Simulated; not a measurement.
# The crystal structure of Li₃AlF₆

Li₃AlF₆ (space group Pna2₁, No. 33), with a = 9.509 Å, b = 8.218 Å and c = 4.875 Å. Cell and atoms were relaxed with PBEsol.

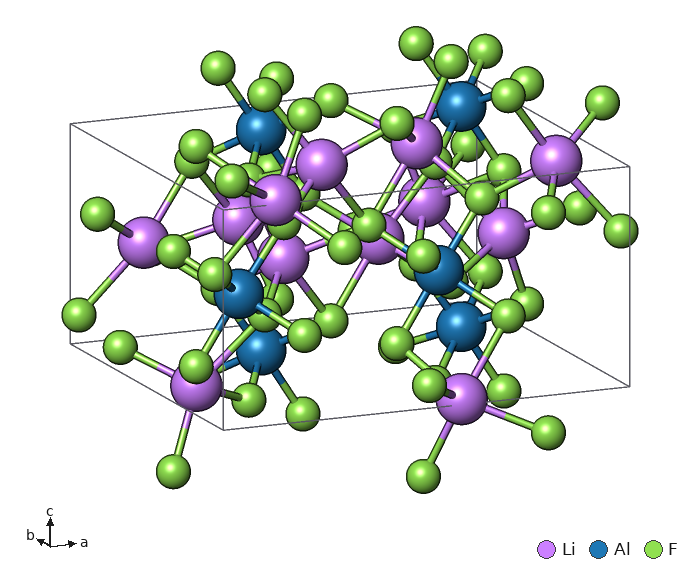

Thin lines mark the conventional cell. Atoms beyond the cell are drawn where they complete the neighbours of those inside.

Of the 12 Li atoms in the cell, 8 have five F neighbours, 1.87–2.15 Å away. The other 4 have six F neighbours, 1.90–2.19 Å away. Around each Al lie six F, at the corners of an octahedron, 1.79–1.84 Å away. No two AlF₆ octahedra have an atom in common. Taken together, the bonds run through the whole crystal in three dimensions.

With 4 formula units in a cell of 381.0 Å³ the density is 2.82 g/cm³. The run says nothing on whether this crystal structure is the stable one.

Run time: 6 min on 4 threads of Arm Neoverse V1, shared host (cell relaxation, PBEsol, Li3AlF6, 40 atoms, k-mesh 3×4×6, cutoff 420 eV).
